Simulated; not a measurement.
# As2S3 (layers cut from the bulk crystal): the gap up the ladder of methods, part 2 of 2

Aim: the gap of As2S3 (layers cut from the bulk crystal) at several levels of theory on one structure, with the time that each takes.

Density functionals, hybrids and G0W0, plane waves, PAW. Known limits of the many-body steps: not at the basis limit; coarse mesh for a sheet; no spin-orbit coupling.

So far. Step 3 (r2SCAN on the 4×2×1 mesh): The gap stands +0.29 eV against PBE. Step 4 (HSE06 on the 2×2×1 mesh): The gap stands +0.99 eV against PBE.

**5. PBE0 on the 2×2×1 mesh**

PBE0 keeps its quarter of exact exchange at all distances, which suits crystals with ε∞ near 4 best.

This step: DFT, PBE0, plane waves, PAW; PAW set soft_1.

File input.yaml:

```yaml
crystal:
  lattice:
    - [5.8670949069, -0.0055456999, 0.0]
    - [0.0131531213, 8.6120453409, 0.0]
    - [0.0, 0.0, 28.3]
  atoms:
    - { symbol: S, position: [0.3059733602, 0.7711506235, 0.4548372078] }
    - { symbol: S, position: [0.0618591144, 0.270539523, 0.4552225874] }
    - { symbol: As, position: [0.9578112768, 0.8769933328, 0.4720284003] }
    - { symbol: As, position: [0.4099828335, 0.376512334, 0.4722576908] }
    - { symbol: S, position: [0.8056826654, 0.6475102127, 0.4987652584] }
    - { symbol: S, position: [0.5620317576, 0.1475689086, 0.4995567702] }
    - { symbol: As, position: [0.4656035102, 0.7323182814, 0.5275858477] }
    - { symbol: As, position: [0.9030887977, 0.2315797138, 0.5280450247] }
    - { symbol: S, position: [0.0153490703, 0.9834420927, 0.5451627922] }
    - { symbol: S, position: [0.3521391439, 0.4848432675, 0.5451068032] }
  periodic: [true, true, false]
kpoints:
  mp_grid: { grid: [2, 2, 1] }
  band_path:
    path:
      - [0.0, 0.0, 0.0]
      - [0.5, 0.0, 0.0]
      - [0.5, 0.5, 0.0]
      - [0.0, 0.5, 0.0]
      - [0.3, 0.0, 0.0]
    npoints: 1
hamiltonian:
  xc: pbe0
  pseudopotentials: { kind: paw, paw: { folder: soft_1 } }
scf:
  occupations: { method: fixed }
  n_extra_bands: 7
output:
  eigenvalues: true
```

Run with:

```console
> dft run input.yaml --threads 4 --pin off --max-ram 17510MiB --backend cpu --events-out ev --progress --plain --runs-dir out
```

Numbers of over 12 decimals in the logs are rounded to 6 here.

The program printed:

```text
[...]
Crystal: 10 atoms, lattice volume = 1429.936 Å³
Basis set: ecut = 420 eV, 27981 PW (Γ)
Bands: 55, of which v1, the nominal top of the filled ones, is band 48 counted from 1 (47 counted from 0)
Symmetry: 1 space group operations
[...]
k-points: 4
[...]
SCF iter   8: F=-24838.222903 eV  HF=-24838.222917 eV  |F-HF|=1.45e-5  |Δ(HF+E_count)|=   5.33e-5  Δρ=5.80e-5  dr2=2.74e-5  ethr=5.49e-7  ⟨swp⟩=4.0  Hψ=692  notcnv=0
[...]
--- Band table (eV) ---
  k-point 0: bands = [... 44 lower, -7.7719, -7.5051, -7.0259, -6.7662, -2.5042, -2.3218, -2.0674, -1.8869, ... 3 higher]
  k-point 1: bands = [... 44 lower, -7.2668, -7.2617, -6.9398, -6.9328, -2.4517, -2.4431, -2.0585, -2.0526, ... 3 higher]
  k-point 2: bands = [... 44 lower, -7.7180, -7.4657, -7.1186, -6.6802, -2.7339, -2.3773, -2.2136, -1.8459, ... 3 higher]
  k-point 3: bands = [... 44 lower, -7.7031, -7.7000, -7.0950, -7.0920, -2.6128, -2.6078, -2.2322, -2.2288, ... 3 higher]
  the weakly bound empty levels are not read free of the cell's end (exact_exchange)
[key lines of the parts left out:]
Free energy (F): -24846.583013 eV
Fermi energy:    -6.680240 eV
```

Run time: 4.9 min. Hardware: 4 threads of Arm Neoverse V1, shared host; peak memory 3.1 GiB.

Numbers from this step:

```
gap                             : 3.890 eV
valence top at                  : k = (0.300, 0.000, 0.000)
conduction bottom at            : X
least direct gap                : 3.946 eV
ionisation potential (top face) : 6.612 eV
electron affinity (top face)    : 2.722 eV
```

The gap stands +1.72 eV against PBE.

**6. G0W0@PBE, 2×2×1 mesh, 980 empty bands, screening to 45 eV, PAW set soft_1 files**

Now the one-shot GW correction: screening in the RPA, then the self-energy of the levels asked for. This step takes PAW set soft_1 files.

This step: G0W0 on PBE, plane waves, PAW; PAW set soft_1.

input.yaml: that of step 5 with these lines changed.

```diff
@@ -19,12 +19,4 @@
   mp_grid: { grid: [2, 2, 1] }
-  band_path:
-    path:
-      - [0.0, 0.0, 0.0]
-      - [0.5, 0.0, 0.0]
-      - [0.5, 0.5, 0.0]
-      - [0.0, 0.5, 0.0]
-      - [0.3, 0.0, 0.0]
-    npoints: 1
 hamiltonian:
-  xc: pbe0
+  xc: pbe
   pseudopotentials: { kind: paw, paw: { folder: soft_1 } }
@@ -32,4 +24,8 @@
   occupations: { method: fixed }
-  n_extra_bands: 7
-output:
-  eigenvalues: true
+  convergence: { dr2_threshold: 1.0e-10 }
+gw:
+  n_empty_bands: 980
+  ecut_chi: 45.0
+  qp_bands: [v3, c3]
+  qp_kpoints: band_edges
+  screening: { model: contour_deformation }
```

The program printed:

```text
[...]
Crystal: 10 atoms, lattice volume = 1429.936 Å³
Basis set: ecut = 420 eV, 27981 PW (Γ)
Bands: 58, of which v1, the nominal top of the filled ones, is band 48 counted from 1 (47 counted from 0)
Symmetry: 1 space group operations
[...]
k-points: 4
[...]
1    47     -5.9358   -17.5657     2.1301   -14.8730  0.7357    -6.5071    -6.4984  root
[...]
3    48     -6.0158   -17.7694     2.3695   -14.8025  0.7290    -6.6238    -6.6131  root
     3    49     -3.3026    -9.1149    -3.0625   -13.2352  0.7662    -2.2158    -2.2448  root
     3    50     -3.2972    -9.1286    -3.0620   -13.2488  0.7661    -2.2100    -2.2390  root
     3    51     -2.9476    -8.6914    -3.1889   -12.9305  0.7608    -1.8665    -1.8974  root
[key lines of the parts left out:]
SCF converged after 14 iterations
Free energy (F): -24838.227739 eV
Fermi energy:    -5.654421 eV
```

The job ended after 14 min (4 threads; peak memory 10 GiB).

Numbers from this step:

```
bands summed                                 : 1028
plane waves in the screening matrix          : 993
G0W0 gap on the mesh                         : 3.831 eV
k of the valence top                         : -0.5, 0, 0
k of the conduction bottom                   : -0.5, 0, 0
starting gap on the mesh                     : 2.211 eV
least direct G0W0 gap on the computed points : 3.831 eV
```

The gap on the mesh goes from 2.21 eV to 3.83 eV, a correction of +1.62 eV. Between the two edge states, bare exchange in place of the xc potential would open the gap by 6.90 eV, and correlation takes back 5.28 eV. The start differs from the 2.18 eV found before because this mesh misses an edge.

**7. The ladder**

Times are wall times on 4 threads of Arm Neoverse V1, shared host, good to a factor of about two. G0W0 rows are gaps on the mesh, lowered by the amount that the mesh misses the start's edges, a rough step that assumes the same correction there, and left as they are where G0W0 moved an edge. Each GW time includes its own self-consistent start, and the row with a band path holds that path's cost.

| level | mesh | empty bands, cutoff | gap (eV) | least direct gap (eV) | time |
| --- | --- | --- | --- | --- | --- |
| PBE | 4×2×1 | - | 2.18 | 2.21 | 70 s |
| r2SCAN | 4×2×1 | - | 2.47 | 2.50 | 61 s |
| HSE06 | 2×2×1 | - | 3.16 | 3.21 | 5 min |
| PBE0 | 2×2×1 | - | 3.89 | 3.95 | 4.9 min |
| G0W0@PBE | 2×2×1 | 980, 45 eV | 3.80 | - | 14 min |

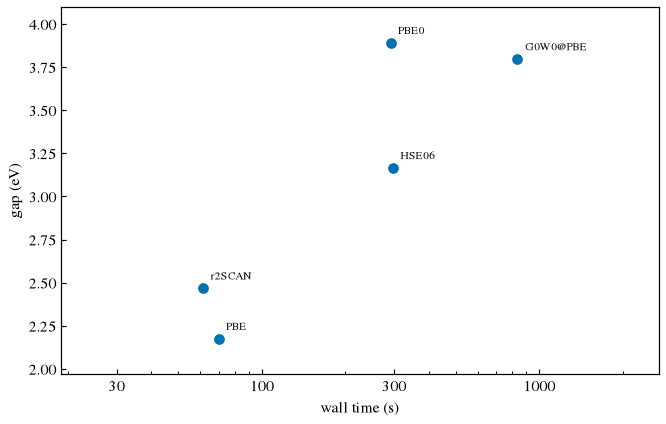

Gap against wall time for each level.

**8. Results**

```yaml
pbe: 2.18 eV
r2scan: 2.47 eV
hse06: 3.16 eV
pbe0: 3.89 eV
g0w0_pbe: 3.80 eV (1028 bands)
how_g0w0_is_read: gap on the mesh, lowered by the amount that the mesh misses the start's edges, a rough step that assumes the same correction there
known_limits: not at the basis limit; coarse mesh for a sheet; no spin-orbit coupling
```

The lowest rung within 0.25 eV of G0W0@PBE is PBE0 (3.89 eV). Of the functionals, PBE0 lies nearest G0W0@PBE (+0.09 eV), at 0.35 times its time. PBE0 lies 0.73 eV above HSE06, from the long-range exchange that HSE06 screens away. Bands and cutoff are finite, so the gap is not at the basis limit. The miss can reach some tenths of an eV and take either sign; the mesh is an error of its own. Mesh or cutoff lie under what a gap needs, so these runs test behaviour and cost; their gaps are not to be quoted. The mesh in the plane is coarse for a sheet; gap and any exciton binding can still move on denser ones. The many-body steps are scalar-relativistic: spin-orbit coupling is not in them.

[Paths, hosts, dates, memory and timing lines, banners, echoed tables and standing remarks are left out of the program output.]

[Logs are printed without paths, hosts, clocks, repeated set-up lines and the standing remarks that a program may print on its own settings, such as how far it seeks lower states.]

[Runs of the session that timed out or met a known fault of the program may be left out.]

[Cells called generated may have been cut or substituted from an entry of the Crystallography Open Database or the Materials Project.]

[Hosts, paths, dates, database ids (printed as entryN), source tags and the programs' standing remarks are cut or masked in the printed files.]
